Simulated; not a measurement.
**Ta3Ru: single-point calculation**

The run: single-point calculation of Ta3Ru (4 atoms in the cell). Method and program: DFT r2SCAN, scalar-relativistic, plane waves, PAW, no spin polarisation.

The structure derives from a Materials Project entry. It belongs to a series of runs on one base structure; here: volume × 0.88. Figures and captions count atoms from 1; the log counts them from 0 in places.

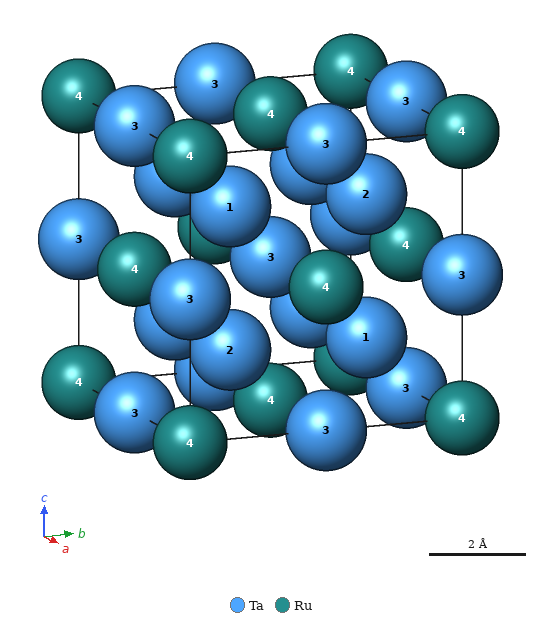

Fig. 1: The input geometry (spheres-only view of the cell 4 times as large as that of the calculation, set on its symmetry axes, seen slightly off an axis; atoms are numbered from 1 in the order of the input).

Results in brief

| quantity | value |
| --- | --- |
| outcome | converged |
| space group (tolerance 0.01 Å) | Fm-3m (225) |
| electrons treated | 55 |
| free energy | −35723.7422 eV |
| Fermi energy | 23.207 eV |
| gap on the k-point mesh | none (metallic) |
| pressure | 39.46 GPa |
| largest force (length of the vector) | under 0.001 eV/Å |
| hardware | 1 thread of Arm Neoverse V2, 24 GiB of memory available, shared host |
| wall time | 18 s |
| peak memory | 0.56 GiB |

Notes

Spin–orbit coupling is left out, which matters for Ta. The cell is under a pressure of 39 GPa at this level, so it is not at its equilibrium volume.

Input file
```yaml
crystal:
  lattice:
    - [0.0, 3.0804242091, 3.0804242091]
    - [3.0804242091, 0.0, 3.0804242091]
    - [3.0804242091, 3.0804242091, 0.0]
  atoms:
    - { symbol: Ta, position: [0.25, 0.25, 0.25] }
    - { symbol: Ta, position: [0.75, 0.75, 0.75] }
    - { symbol: Ta, position: [0.5, 0.5, 0.5] }
    - { symbol: Ru, position: [0.0, 0.0, 0.0] }
basis:
  ecutwfc: 500
kpoints:
  mp_grid: { grid: [12, 12, 12] }
hamiltonian:
  xc: r2scan
scf:
  occupations: { method: gaussian, width: 0.1 }
output:
  forces: true
  stress: true
  eigenvalues: true
```

Command:
```bash
dft run input.yaml --threads 1 --pin off --max-ram 2560MiB --backend cpu --events-out ev --progress --plain --runs-dir out
```

What the program printed
```
Engine: dft, aarch64-unknown-linux-gnu
Pseudopotentials: kind: paw
Pseudopotential: Ta, paw, valence charge 13, recommended cutoff 500 eV (meta_gga), Ta.paw
Pseudopotential: Ru, paw, valence charge 16, recommended cutoff 500 eV (meta_gga), Ru.paw
Functional definition: r2SCAN
  parameter k0 = 0.174
  parameter k1 = 0.065
  parameter a1 = 4.9479
  exchange = r2scan_x(k0 = k0, k1 = k1, a1 = a1)
  correlation = r2scan_c
Crystal: 4 atoms, lattice volume = 58.460 Å³
Basis set: ecut = 500 eV, 1459 PW (Γ), exchange–correlation on 128×128×128 points (64 copies of the dense FFT grid, shifted against one another)
Bands: 33, of which v1, the nominal top of the filled ones, is band 28 counted from 1 (27 counted from 0)
Symmetry: 48 space group operations
Space group: Fm-3m (ITA 225), of the structure as read, at distance tolerance 3.9e-5 Å
k-points: 72 of 1728
Non-local potential: Ta, projectors of the file, l = 0: 3, l = 1: 2, l = 2: 2, l = 3: 1
Non-local potential: Ru, projectors of the file, l = 0: 3, l = 1: 2, l = 2: 2, l = 3: 1
PAW form: soft (Blöchl's): semilocal exchange-correlation on the pseudo side does not see the compensation charge
PAW frozen core: Ta, regenerated for the run's functional (the file was generated under x = pbe(κ = 0.804, μ = 0.2195149727645171), c = pbe(β = 0.06672455060314922))
PAW frozen core: Ru, regenerated for the run's functional (the file was generated under x = pbe(κ = 0.804, μ = 0.2195149727645171), c = pbe(β = 0.06672455060314922))
PAW one-centre angular grid: Ta, 590 points (default); XC on 160 Gauss nodes
PAW one-centre angular grid: Ru, 590 points (default); XC on 160 Gauss nodes
Initial density: superposition of atomic densities (neutral atoms: chi_scale 0, normalization atom), corrected by the library's trained network
Initial wavefunctions: pseudopotential atomic-orbital guess
Functional: x = r2scan, c = r2scan; τ floored in thin density (d = 2e-4 eV/Å³)
SCF iter   1: F=—  HF=-35723.634362 eV  |F-HF|=—  |Δ(HF+E_count)|=         —  Δρ=9.57e-3  dr2=4.02e-2  dr2_τ=1.05e-1  ethr=1.77e-3  ⟨swp⟩=5.1  Hψ=8475  notcnv=0
preconditioner: auto → Kerker (q_TF=auto, 2.701 Å⁻¹)  [metal: Δε(μ)=0.056 eV  Ē_g=5.406 eV  σ=0.100 eV  W_gap=0.30  n_scr=14 (ndim 8)  ℏωp=23.3 eV  f_vac=0.000  D(μ)=1.28/eV (n_scr^D=8)]
SCF iter   2: F=—  HF=-35723.740802 eV  |F-HF|=—  |Δ(HF+E_count)|=   1.06e-1  Δρ=5.16e-3  dr2=1.43e-2  dr2_τ=2.09e-3  ethr=7.31e-5  ⟨swp⟩=2.2  Hψ=4855  notcnv=0  defer=47
SCF iter   3: F=—  HF=-35723.741417 eV  |F-HF|=—  |Δ(HF+E_count)|=   6.16e-4  Δρ=3.16e-3  dr2=2.48e-3  dr2_τ=6.79e-4  ethr=2.59e-5  ⟨swp⟩=2.1  Hψ=2640  notcnv=0  defer=47
SCF iter   4: F=—  HF=-35723.742177 eV  |F-HF|=—  |Δ(HF+E_count)|=   7.60e-4  Δρ=7.64e-4  dr2=3.49e-4  dr2_τ=8.37e-5  ethr=4.51e-6  ⟨swp⟩=2.4  Hψ=4118  notcnv=0  defer=47
SCF iter   5: F=—  HF=-35723.742186 eV  |F-HF|=—  |Δ(HF+E_count)|=   8.64e-6  Δρ=1.56e-4  dr2=9.56e-6  dr2_τ=7.46e-7  ethr=6.34e-7  ⟨swp⟩=2.0  Hψ=3129  notcnv=0  defer=47
SCF iter   6: F=—  HF=-35723.742188 eV  |F-HF|=—  |Δ(HF+E_count)|=   1.86e-6  Δρ=3.37e-5  dr2=9.90e-7  dr2_τ=7.38e-8  ethr=1.74e-8  ⟨swp⟩=2.4  Hψ=3446  notcnv=0  defer=47
SCF iter   7: F=-35723.742188 eV  HF=-35723.742188 eV  |F-HF|=2.16e-8  |Δ(HF+E_count)|=   4.64e-8  Δρ=6.62e-6  dr2=3.25e-8  dr2_τ=4.48e-9  ethr=1.82e-10  ⟨swp⟩=8.4  Hψ=10795  notcnv=0
SCF 1 converged in 7 iterations: F = -35723.742188 eV  dr2 = 3.25e-8
  greatest PAW one-centre occupation: 0.998 electrons in one spin orbital (limit 2), on the Ta atom at site 2 (counted from 0), in its partial waves of l = 0
```

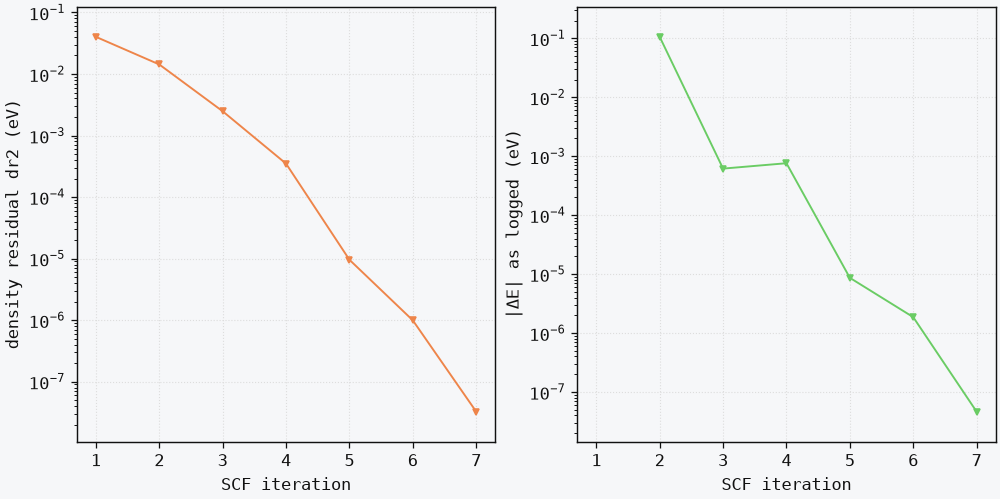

Fig. 2: Convergence of the self-consistent field: density residual dr2 and size of the energy change against the SCF iteration. The residual falls at every step.

```
SCF converged after 7 iterations
Free energy (F): -35723.742188 eV
Harris-Foulkes:  -35723.742188 eV  (|F-HF|=2.16e-8)
Internal energy: -35723.735616 eV  (E = F + TS)
E sigma→0 (E₀):  -35723.738902 eV
Entropy (-TS):   -0.006572 eV (-1.643 meV/atom)
Fermi energy:    23.206642 eV
--- Per-component energies (eV) ---
  E_band       = -252.443673
  E_kinetic    = 1638.719128
  E_local      = -2670.172860  (includes V_loc(G=0)·N_el)
  E_nonlocal   = 393.527352
  E_hartree    = 936.272968
  E_xc         = -806.133250
  E_vxc        = -945.980944  (∫ρ·V_xc dr)
  E_paw        = -28751.684787  (= ΣΔE_a)
  E_vpaw       = -594.496146  (= ΣTr[D̂ρ^β])
  E_aug_tail   = 0.000343  (compensation charges beyond the density's cutoff)
  E_vtau       = 53.407521  (kinetic-family band-sum trace: ∫τ·v_τ [+ j·A + Jᵃ·Aᵃ] dr)
  E_ewald      = -6461.684714
  E_core_change = -2.579796  (= ΣΔE_core)
  E_smearing   = -0.006572  (= −TS)
  E_closure    = 0.000000  (closes the sum)
  Σ components = -35723.742188   (vs F -35723.742188, Δ=0.00e0)
--- Forces (eV/Å), atoms counted from 1 ---
  atom   1  Ta     0.00000000     0.00000000     0.00000000
  atom   2  Ta    -0.00000000    -0.00000000     0.00000000
  atom   3  Ta     0.00000000     0.00000000    -0.00000000
  atom   4  Ru    -0.00000000     0.00000000     0.00000000
  max |Σ_I F_I| component: 9.25e-18 eV/Å
--- Stress (GPa, compression-positive) ---
       39.455230       0.000000      -0.000000
       -0.000000      39.455230       0.000000
       -0.000000      -0.000000      39.455230
  P = ⅓ Tr σ = 39.4552 GPa (394.552 kbar)
--- Band table (eV; the first three rows and the last of 72) ---
  k-point 0: bands = ["-51.8745", "-45.8351", "-45.7259", "-45.0217", "-21.1351", "-21.1351", "-21.1351", "-12.0033", "-12.0033", "-12.0033", "-11.9923", "-11.9923", "-11.9923", "-10.8160", "-10.8160", "-10.8160", "14.1119", "17.2062", "17.2062", "19.9581", "19.9581", "19.9581", "21.0432", "21.0432", "21.0432", "22.9706", "22.9706", "22.9706", "24.5196", "24.5196", "28.7441", "28.7441", "29.3956"]
  k-point 1: bands = ["-51.8744", "-45.8322", "-45.7272", "-45.0238", "-21.1354", "-21.1354", "-21.1349", "-12.1109", "-12.0618", "-12.0618", "-11.9365", "-11.9365", "-11.8653", "-10.8365", "-10.8121", "-10.8121", "14.2580", "17.3029", "17.3029", "19.7299", "19.9112", "19.9112", "21.0625", "21.0625", "21.0786", "22.9083", "22.9083", "23.0780", "24.5356", "24.5356", "28.6608", "28.6608", "28.8822"]
  k-point 2: bands = ["-51.8741", "-45.8239", "-45.7307", "-45.0298", "-21.1362", "-21.1362", "-21.1345", "-12.1810", "-12.1231", "-12.1231", "-11.8831", "-11.8831", "-11.7531", "-10.8815", "-10.8014", "-10.8014", "14.6791", "17.5856", "17.5856", "19.2992", "19.8104", "19.8104", "21.0063", "21.0848", "21.0848", "22.6909", "22.6909", "23.3571", "24.6228", "24.6228", "27.1401", "28.3027", "28.3027"]
  k-point 71: bands = ["-51.8725", "-45.7619", "-45.7619", "-45.0680", "-21.1456", "-21.1354", "-21.1354", "-12.5425", "-12.1411", "-12.1411", "-12.0185", "-11.5601", "-11.5554", "-10.8549", "-10.8549", "-10.7015", "17.8356", "17.8356", "17.9018", "18.2385", "19.9119", "20.6066", "20.7917", "20.7917", "21.8848", "22.1352", "22.2643", "22.2643", "23.9198", "24.9654", "24.9654", "25.9829", "28.0689"]
```
